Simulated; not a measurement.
**Ga_Al in Al2O3 (R-3c), charge 0**

Wanted: the geometry of Ga_Al at charge 0 in Al2O3 (R-3c), and the states that it brings. We take a cell of 80 host atoms with 1 Al taken out and 1 Ga put in.

Method: plane-wave PAW DFT, PBEsol; relaxation and single points of a defect supercell.

## Step 1: The structure

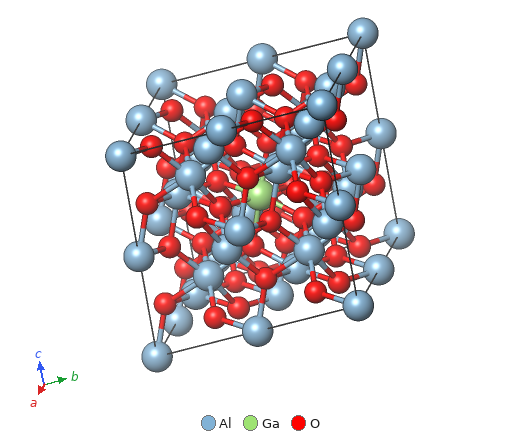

The starting structure, seen slightly off an axis (aluminium light blue, gallium green, oxygen red). Bonds to atoms that aren't drawn are left out. Some periodic images of atoms are drawn too.

The cell holds 80 atoms: 31 Al, 1 Ga and 48 O. Cell: a = 10.278 Å, b = 10.278 Å, c = 10.278 Å, α = 55.3°, β = 55.3°, γ = 55.3°. It derives from Al2O3 (space group R-3c). Nearest the centre at fractional (0.426, 0.426, 0.426): Ga2 at 0.00 Å, O49 at 1.86 Å, O20 at 1.86 Å, O26 at 1.86 Å, O47 at 1.97 Å, O25 at 1.97 Å, O18 at 1.97 Å, Al1 at 2.66 Å.

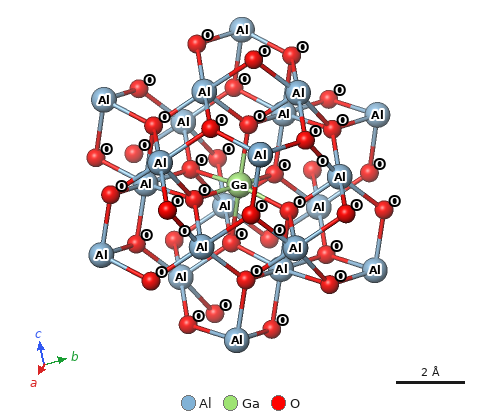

The atoms within 5 Å of the centre.

Known beforehand: the electronic dielectric constant, (3.29, 3.29, 3.26), and the static one, (9.66, 9.66, 11.75), from a response run on this crystal (DFPT, PBEsol) at that run's own cell.

The cell's shortest repeat is 9.5 Å.

## Step 2: Geometry, PBEsol

Random displacements of about 0.05 Å break the site symmetry at the start, so that the relaxation can reach a distorted minimum if there is one. Forces are taken at one point at (¼, ¼, ¼).

q0.relax/input.yaml reads:

```yaml
crystal:
  lattice:
    - [4.77330533, 2.75586912, 8.67524507]
    - [-4.77330533, 2.75586912, 8.67524507]
    - [0.0, -5.51173823, 8.67524507]
  atoms:
    - { symbol: Al, position: [0.3239766, 0.3239766, 0.3239766] }
    - { symbol: Ga, position: [0.4260234, 0.4260234, 0.4260234] }
    - { symbol: Al, position: [0.0739766, 0.0739766, 0.0739766] }
    - { symbol: Al, position: [0.1760234, 0.1760234, 0.1760234] }
    - { symbol: O, position: [0.22208415, 0.02791585, 0.375] }
    - { symbol: O, position: [0.47208415, 0.125, 0.27791585] }
    - { symbol: O, position: [0.02791585, 0.375, 0.22208415] }
    - { symbol: O, position: [0.375, 0.22208415, 0.02791585] }
    - { symbol: O, position: [0.125, 0.27791585, 0.47208415] }
    - { symbol: O, position: [0.27791585, 0.47208415, 0.125] }
    - { symbol: Al, position: [0.3239766, 0.3239766, 0.8239766] }
    - { symbol: Al, position: [0.4260234, 0.4260234, 0.9260234] }
    - { symbol: Al, position: [0.0739766, 0.0739766, 0.5739766] }
    - { symbol: Al, position: [0.1760234, 0.1760234, 0.6760234] }
    - { symbol: O, position: [0.22208415, 0.02791585, 0.875] }
    - { symbol: O, position: [0.47208415, 0.125, 0.77791585] }
    - { symbol: O, position: [0.02791585, 0.375, 0.72208415] }
    - { symbol: O, position: [0.375, 0.22208415, 0.52791585] }
    - { symbol: O, position: [0.125, 0.27791585, 0.97208415] }
    - { symbol: O, position: [0.27791585, 0.47208415, 0.625] }
    - { symbol: Al, position: [0.3239766, 0.8239766, 0.3239766] }
    - { symbol: Al, position: [0.4260234, 0.9260234, 0.4260234] }
    - { symbol: Al, position: [0.0739766, 0.5739766, 0.0739766] }
    - { symbol: Al, position: [0.1760234, 0.6760234, 0.1760234] }
    - { symbol: O, position: [0.22208415, 0.52791585, 0.375] }
    - { symbol: O, position: [0.47208415, 0.625, 0.27791585] }
    - { symbol: O, position: [0.02791585, 0.875, 0.22208415] }
    - { symbol: O, position: [0.375, 0.72208415, 0.02791585] }
    - { symbol: O, position: [0.125, 0.77791585, 0.47208415] }
    - { symbol: O, position: [0.27791585, 0.97208415, 0.125] }
    - { symbol: Al, position: [0.3239766, 0.8239766, 0.8239766] }
    - { symbol: Al, position: [0.4260234, 0.9260234, 0.9260234] }
    - { symbol: Al, position: [0.0739766, 0.5739766, 0.5739766] }
    - { symbol: Al, position: [0.1760234, 0.6760234, 0.6760234] }
    - { symbol: O, position: [0.22208415, 0.52791585, 0.875] }
    - { symbol: O, position: [0.47208415, 0.625, 0.77791585] }
    - { symbol: O, position: [0.02791585, 0.875, 0.72208415] }
    - { symbol: O, position: [0.375, 0.72208415, 0.52791585] }
    - { symbol: O, position: [0.125, 0.77791585, 0.97208415] }
    - { symbol: O, position: [0.27791585, 0.97208415, 0.625] }
    - { symbol: Al, position: [0.8239766, 0.3239766, 0.3239766] }
    - { symbol: Al, position: [0.9260234, 0.4260234, 0.4260234] }
    - { symbol: Al, position: [0.5739766, 0.0739766, 0.0739766] }
    - { symbol: Al, position: [0.6760234, 0.1760234, 0.1760234] }
    - { symbol: O, position: [0.72208415, 0.02791585, 0.375] }
    - { symbol: O, position: [0.97208415, 0.125, 0.27791585] }
    - { symbol: O, position: [0.52791585, 0.375, 0.22208415] }
    - { symbol: O, position: [0.875, 0.22208415, 0.02791585] }
    - { symbol: O, position: [0.625, 0.27791585, 0.47208415] }
    - { symbol: O, position: [0.77791585, 0.47208415, 0.125] }
    - { symbol: Al, position: [0.8239766, 0.3239766, 0.8239766] }
    - { symbol: Al, position: [0.9260234, 0.4260234, 0.9260234] }
    - { symbol: Al, position: [0.5739766, 0.0739766, 0.5739766] }
    - { symbol: Al, position: [0.6760234, 0.1760234, 0.6760234] }
    - { symbol: O, position: [0.72208415, 0.02791585, 0.875] }
    - { symbol: O, position: [0.97208415, 0.125, 0.77791585] }
    - { symbol: O, position: [0.52791585, 0.375, 0.72208415] }
    - { symbol: O, position: [0.875, 0.22208415, 0.52791585] }
    - { symbol: O, position: [0.625, 0.27791585, 0.97208415] }
    - { symbol: O, position: [0.77791585, 0.47208415, 0.625] }
    - { symbol: Al, position: [0.8239766, 0.8239766, 0.3239766] }
    - { symbol: Al, position: [0.9260234, 0.9260234, 0.4260234] }
    - { symbol: Al, position: [0.5739766, 0.5739766, 0.0739766] }
    - { symbol: Al, position: [0.6760234, 0.6760234, 0.1760234] }
    - { symbol: O, position: [0.72208415, 0.52791585, 0.375] }
    - { symbol: O, position: [0.97208415, 0.625, 0.27791585] }
    - { symbol: O, position: [0.52791585, 0.875, 0.22208415] }
    - { symbol: O, position: [0.875, 0.72208415, 0.02791585] }
    - { symbol: O, position: [0.625, 0.77791585, 0.47208415] }
    - { symbol: O, position: [0.77791585, 0.97208415, 0.125] }
    - { symbol: Al, position: [0.8239766, 0.8239766, 0.8239766] }
    - { symbol: Al, position: [0.9260234, 0.9260234, 0.9260234] }
    - { symbol: Al, position: [0.5739766, 0.5739766, 0.5739766] }
    - { symbol: Al, position: [0.6760234, 0.6760234, 0.6760234] }
    - { symbol: O, position: [0.72208415, 0.52791585, 0.875] }
    - { symbol: O, position: [0.97208415, 0.625, 0.77791585] }
    - { symbol: O, position: [0.52791585, 0.875, 0.72208415] }
    - { symbol: O, position: [0.875, 0.72208415, 0.52791585] }
    - { symbol: O, position: [0.625, 0.77791585, 0.97208415] }
    - { symbol: O, position: [0.77791585, 0.97208415, 0.625] }
  host:
    repeats: [2, 2, 2]
    atoms:
      - { symbol: Al, position: [0.6479532, 0.6479532, 0.6479532] }
      - { symbol: Al, position: [0.8520468, 0.8520468, 0.8520468] }
      # ... 8 more atoms of the perfect host
basis:
  ecutwfc: 420
  xc_grid: 2
hamiltonian:
  xc: pbesol
  pseudopotentials: { kind: paw, paw: { folder: soft_1 }, xc_functional: pbe }
kpoints:
  mp_grid: { grid: [1, 1, 1], shift: [0.25, 0.25, 0.25] }
scf:
  occupations: { method: fixed }
  max_iter: 60
output:
  forces: true
  charged_corrections:
    epsilon: [3.29, 3.29, 3.26]
    static_epsilon: [9.66, 9.66, 11.75]
    defect_position: [0.426023, 0.426023, 0.426023]
relax:
  f_tol: 0.02
  max_steps: 80
  random_displacement: { amplitude: 0.05, seed: 9922 }
checkpoint:
  write: "../q0.relax.run"
  compress: false
  write_wavefunctions: true
  write_every: 100000
```

The run is started by

```sh
dft run input.yaml --threads 4 --pin off --max-ram 7536MiB --backend cpu --events-out ev --progress --plain --runs-dir out
```

Numbers of over 12 decimals in the logs are rounded to 6 here.

Output:

```text
[... repeated set-up lines and file paths are left out, and long positions are rounded to six places ...]
Engine: dft, x86_64-unknown-linux-gnu
Pseudopotentials: kind: paw
Pseudopotential: Al, paw, valence charge 3, recommended cutoff 420 eV (normal), soft_1/Al.paw
Pseudopotential: Ga, paw, valence charge 13, recommended cutoff 420 eV (normal), soft_1/Ga.paw
Pseudopotential: O, paw, valence charge 6, recommended cutoff 420 eV (normal), soft_1/O.paw
Functional definition: PBEsol
  exchange = pbesol_x
  correlation = pbesol_c
Crystal: 80 atoms, lattice volume = 684.717 Å³
Basis set: ecut = 420 eV, 13355 PW (Γ), exchange–correlation on 144×144×144 points (8 copies of the dense FFT grid, shifted against one another)
Bands: 277, of which v1, the nominal top of the filled ones, is band 197 counted from 1 (196 counted from 0)
Symmetry: 1 space group operations
k-points: 1
Non-local potential: Al, projectors of the file, l = 0: 2, l = 1: 2, l = 2: 1
Non-local potential: Ga, projectors of the file, l = 0: 2, l = 1: 2, l = 2: 3, l = 3: 1
Non-local potential: O, projectors of the file, l = 0: 2, l = 1: 2, l = 2: 1
PAW form: soft (Blöchl's): semilocal exchange-correlation on the pseudo side does not see the compensation charge
PAW frozen core: Al, regenerated for the run's functional, and the local potential with it (the file was generated under x = pbe(κ = 0.804, μ = 0.219515), c = pbe(β = 0.066725))
PAW frozen core: Ga, regenerated for the run's functional, and the local potential with it (the file was generated under x = pbe(κ = 0.804, μ = 0.219515), c = pbe(β = 0.066725))
PAW frozen core: O, regenerated for the run's functional, and the local potential with it (the file was generated under x = pbe(κ = 0.804, μ = 0.219515), c = pbe(β = 0.066725))
PAW one-centre angular grid: Al, 110 points (default); XC on 64 Gauss nodes
PAW one-centre angular grid: Ga, 590 points (default); XC on 64 Gauss nodes
PAW one-centre angular grid: O, 110 points (default); XC on 64 Gauss nodes
Initial density: superposition of atomic densities (chi_scale 0.1, normalization cell, long waves kept (reshape's long-wave potential 0.40 eV rms))
Initial wavefunctions: pseudopotential atomic-orbital guess
Functional: x = pbesol(κ = 0.804, μ = 0.123457), c = pbesol(β = 0.046)
SCF iter   1: F=—  HF=-47072.116740 eV  |F-HF|=—  |Δ(HF+E_count)|=         —  Δρ=1.20e-1  dr2=9.23e1  ethr=3.10e-3  ⟨swp⟩=5.0  Hψ=832  notcnv=0  defer=78
preconditioner: auto → Resta (q_TF=auto, 2.488 Å⁻¹)  ε∞=3.3  [insulator: Δε(μ)=6.212 eV  Ē_g=18.581 eV  n_scr=174 (ndim 8)  ℏωp=28.2 eV  f_vac=0.000  ε∞_Penn≈3.3]
SCF iter   2: F=—  HF=-47046.877957 eV  |F-HF|=—  |Δ(HF+E_count)|=    2.52e1  Δρ=4.32e-2  dr2=7.27e0  ethr=3.10e-3  ⟨swp⟩=3.0  Hψ=488  notcnv=0  defer=78
SCF iter   3: F=—  HF=-47044.987621 eV  |F-HF|=—  |Δ(HF+E_count)|=    1.89e0  Δρ=2.03e-2  dr2=1.80e0  ethr=1.85e-3  ⟨swp⟩=3.0  Hψ=354  notcnv=0  defer=78
SCF iter   4: F=—  HF=-47044.609874 eV  |F-HF|=—  |Δ(HF+E_count)|=   3.78e-1  Δρ=2.58e-3  dr2=2.47e-2  ethr=4.58e-4  ⟨swp⟩=3.0  Hψ=439  notcnv=0  defer=78
SCF iter   5: F=—  HF=-47044.621527 eV  |F-HF|=—  |Δ(HF+E_count)|=   1.17e-2  Δρ=1.67e-3  dr2=1.29e-2  ethr=6.26e-6  ⟨swp⟩=3.0  Hψ=400  notcnv=0  defer=78
SCF iter   6: F=—  HF=-47044.617692 eV  |F-HF|=—  |Δ(HF+E_count)|=   3.84e-3  Δρ=1.98e-4  dr2=2.41e-4  ethr=3.26e-6  ⟨swp⟩=2.0  Hψ=398  notcnv=0  defer=78
SCF iter   7: F=—  HF=-47044.618249 eV  |F-HF|=—  |Δ(HF+E_count)|=   5.57e-4  Δρ=9.42e-5  dr2=4.70e-5  ethr=6.12e-8  ⟨swp⟩=2.0  Hψ=426  notcnv=0  defer=78
SCF iter   8: F=-47044.618262 eV  HF=-47044.618269 eV  |F-HF|=7.09e-6  |Δ(HF+E_count)|=   2.03e-5  Δρ=3.96e-5  dr2=9.48e-6  ethr=2.54e-9  ⟨swp⟩=4.0  Hψ=824  notcnv=0
SCF 1 converged in 8 iterations: F = -47044.618262 eV  dr2 = 9.48e-6
  greatest PAW one-centre occupation: 0.998 electrons in one spin orbital (limit 2), on the Ga atom at site 1 (counted from 0), in its partial waves of l = 2
relax step   1: F+E_penalty+E_count = -47044.61826221 eV  Δ(F+E_penalty+E_count) = +0.000e0 eV  max|allowed force component| = 1.802e0 eV/Å  Δτ_max = 0.0000 Å  (8 SCF iters, dr2 threshold 1.00e-5 eV, accepted)
[... the SCF cycles and remarks between the steps are left out from here to the last step ...]
relax step   2: F+E_penalty+E_count = -47045.79192268 eV  Δ(F+E_penalty+E_count) = -1.174e0 eV  max|allowed force component| = 1.052e0 eV/Å  Δτ_max = 0.0462 Å  (5 SCF iters, dr2 threshold 1.00e-4 eV, accepted)
relax step   3: F+E_penalty+E_count = -47046.44171595 eV  Δ(F+E_penalty+E_count) = -6.498e-1 eV  max|allowed force component| = 5.671e-2 eV/Å  Δτ_max = 0.0629 Å  (5 SCF iters, dr2 threshold 6.91e-5 eV, accepted)
SCF iter   1: F=—  HF=-47046.443513 eV  |F-HF|=—  |Δ(HF+E_count)|=         —  Δρ=4.00e-4  dr2=9.82e-4  ethr=4.27e-6  ⟨swp⟩=5.0  Hψ=533  notcnv=0  defer=78
SCF iter   2: F=—  HF=-47046.443266 eV  |F-HF|=—  |Δ(HF+E_count)|=   2.47e-4  Δρ=1.98e-4  dr2=2.42e-4  ethr=2.49e-7  ⟨swp⟩=3.0  Hψ=434  notcnv=0  defer=78
SCF iter   3: F=—  HF=-47046.443197 eV  |F-HF|=—  |Δ(HF+E_count)|=   6.85e-5  Δρ=7.37e-5  dr2=2.74e-5  ethr=6.15e-8  ⟨swp⟩=2.0  Hψ=351  notcnv=0  defer=77
SCF iter   4: F=—  HF=-47046.443667 eV  |F-HF|=—  |Δ(HF+E_count)|=   4.69e-4  Δρ=1.91e-5  dr2=1.88e-6  ethr=6.96e-9  ⟨swp⟩=2.0  Hψ=377  notcnv=0  defer=75
SCF iter   5: F=—  HF=-47046.443666 eV  |F-HF|=—  |Δ(HF+E_count)|=   1.27e-7  Δρ=8.01e-6  dr2=3.12e-7  ethr=4.78e-10  ⟨swp⟩=2.0  Hψ=377  notcnv=0  defer=75
SCF iter   6: F=-47046.443666 eV  HF=-47046.443666 eV  |F-HF|=1.43e-9  |Δ(HF+E_count)|=   8.65e-8  Δρ=1.80e-6  dr2=1.49e-8  ethr=2.54e-11  ⟨swp⟩=4.0  Hψ=824  notcnv=0
SCF 4 converged in 6 iterations: F = -47046.443666 eV  dr2 = 1.49e-8
relax step   4: F+E_penalty+E_count = -47046.44366629 eV  Δ(F+E_penalty+E_count) = -1.950e-3 eV  max|allowed force component| = 1.145e-2 eV/Å  Δτ_max = 0.0063 Å  (6 SCF iters, accepted)
NSCF: frozen V_eff on 1 k-points
the band table was solved once a step of the walk had ended and its energy, with any forces and stress, was formed, with the checks that follow a solve (1426 applications of the Hamiltonian). They found nothing against the state; [...]
SCF converged after 6 iterations
Free energy (F): -47046.443666 eV
Harris-Foulkes:  -47046.443666 eV  (|F-HF|=1.43e-9)
Internal energy: -47046.443666 eV  (E = F + TS)
E sigma→0 (E₀):  -47046.443666 eV
Fermi energy:    7.573401 eV
--- Per-component energies (eV) ---
  E_band       = 443.751379
  E_kinetic    = 9179.741776
  E_local      = -17521.666607  (includes V_loc(G=0)·N_el)
  E_nonlocal   = 2733.541211
  E_hartree    = 7069.377965
  E_xc         = -4702.940618
  E_vxc        = -5438.236176  (∫ρ·V_xc dr)
  E_paw        = -23685.506455  (= ΣΔE_a)
  E_vpaw       = -2648.423395  (= ΣTr[D̂ρ^β])
  E_aug_tail   = 0.037832  (compensation charges beyond the density's cutoff)
  E_ewald      = -20122.178881
  E_core_change = 3.150110  (= ΣΔE_core)
  E_smearing   = -0.000000  (= −TS)
  E_closure    = -0.000000  (closes the sum)
  Σ components = -47046.443666   (vs F -47046.443666, Δ=0.00e0)
--- Forces (eV/Å), atoms counted from 1 ---
  atom   1  Al     0.00011587     0.00111946     0.00004364
  atom   2  Ga     0.00424720     0.00232103     0.00323576
  [... 15 atoms left out ...]
  atom  18  O      0.00310952    -0.01145354     0.00115406
  [... 1 atom left out ...]
  atom  20  O      0.00042180     0.00138644     0.00077428
  [... 4 atoms left out ...]
  atom  25  O     -0.01078376     0.00353551    -0.00073379
  atom  26  O      0.00007774    -0.00143959     0.00286780
  [... 20 atoms left out ...]
  atom  47  O      0.00439120     0.00677773     0.00241441
  [... 1 atom left out ...]
  atom  49  O     -0.00142749    -0.00143520     0.00327737
  [... 3 atoms left out ...]
  atom  53  Al    -0.00480842     0.00341141    -0.00438387
  [... 9 atoms left out ...]
  atom  63  Al    -0.00400747    -0.00612427    -0.00809691
  [... 17 atoms left out ...]
  max |Σ_I F_I| component: 1.14e-4 eV/Å
--- Band table (eV) ---
  k-point 0: bands = ["-11.4672", "-10.9449", "-10.5081", "-10.4770", [... 269 left out ...] "20.6444", "20.6967", "20.7364", "20.7609"]
--- Relaxed structure (4 steps of the walk, 4 accepted, 0 SCFs on fresh bases) ---
  F+E_penalty+E_count = -47046.44366629 eV   max|allowed force component| = 1.145e-2 eV/Å
  atoms:
    - { symbol: Al, position: [0.324788, 0.323985, 0.324769] }
    - { symbol: Ga, position: [0.428647, 0.427933, 0.428721] }
    [... 15 atoms left out ...]
    - { symbol: O, position: [0.376178, 0.216637, 0.528952] }
    [... 1 atom left out ...]
    - { symbol: O, position: [0.272263, 0.472230, 0.632510] }
    [... 4 atoms left out ...]
    - { symbol: O, position: [0.217391, 0.528186, 0.376203] }
    - { symbol: O, position: [0.473035, 0.631685, 0.272268] }
    [... 20 atoms left out ...]
    - { symbol: O, position: [0.528988, 0.375384, 0.217391] }
    [... 1 atom left out ...]
    - { symbol: O, position: [0.632478, 0.271500, 0.472999] }
    [... 3 atoms left out ...]
    - { symbol: Al, position: [0.575109, 0.071725, 0.574720] }
    [... 9 atoms left out ...]
    - { symbol: Al, position: [0.574756, 0.574311, 0.072503] }
    [... 17 atoms left out ...]
```

Wall time 31 s (4 threads of Intel Xeon Platinum 8175M at 2.50GHz (Skylake/Cascade Lake), shared host); peak memory 1.5 GiB; 1.8 min of CPU time.

The steps of the relaxation:

| step | energy less that of the first step (eV) | largest force component (eV/Å) |
| --- | --- | --- |
| 1 | 0.0000 | 1.8018 |
| 2 | -1.1737 | 1.0515 |
| 3 | -1.8235 | 0.0567 |
| 4 | -1.8254 | 0.0115 |

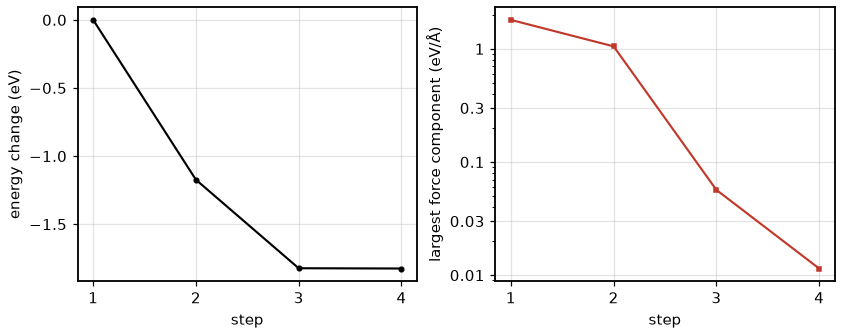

Energy and largest force along the relaxation.

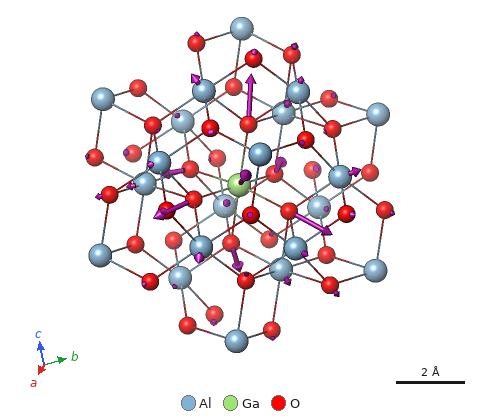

Displacements in the relaxation from the typed sites near the centre, exaggerated, the mean shift taken out; the longest in the cell stands for 0.06 Å.

The atoms that moved most (Å, from the sites as typed, ahead of the random displacement, the mean shift of all atoms taken out):

| atom | dx | dy | dz | length |
| --- | --- | --- | --- | --- |
| O20 | -0.031 | -0.054 | 0.015 | 0.065 |
| O26 | -0.031 | 0.054 | 0.014 | 0.064 |
| O49 | 0.063 | 0.000 | 0.014 | 0.064 |
| Ga2 | 0.000 | 0.000 | 0.060 | 0.060 |
| O47 | 0.000 | 0.032 | -0.031 | 0.045 |
| O25 | -0.027 | -0.017 | -0.031 | 0.044 |
| O18 | 0.028 | -0.015 | -0.031 | 0.044 |
| Al11 | 0.005 | -0.018 | 0.010 | 0.021 |

The largest force component ends at 0.0115 eV/Å, within the tolerance of 0.02 eV/Å. The energy fell by 1.83 eV, counted from the randomly displaced start.

Neighbours of Ga2 at the end:

| atom | distance (Å) |
| --- | --- |
| O20 | 1.898 |
| O26 | 1.898 |
| O49 | 1.898 |
| O25 | 2.055 |
| O18 | 2.055 |
| O47 | 2.056 |
| Al1 | 2.705 |
| Al33 | 2.824 |
| Al53 | 2.824 |
| Al63 | 2.824 |

(Continued in part 2 of 2.)

[Logs are printed without paths, hosts, clocks, repeated set-up lines and the standing remarks that a program may print on its own settings, such as how far it seeks lower states.]

[Hosts, paths, dates, database ids (printed as entryN), source tags and the programs' standing remarks are cut or masked in the printed files.]

[A defect's name tells the site on which it was built; relaxed atoms can leave that site.]

[For some hosts the program warned that the k-mesh of the response run may be too coarse for force constants and the static dielectric constant; such warnings are not shown here.]
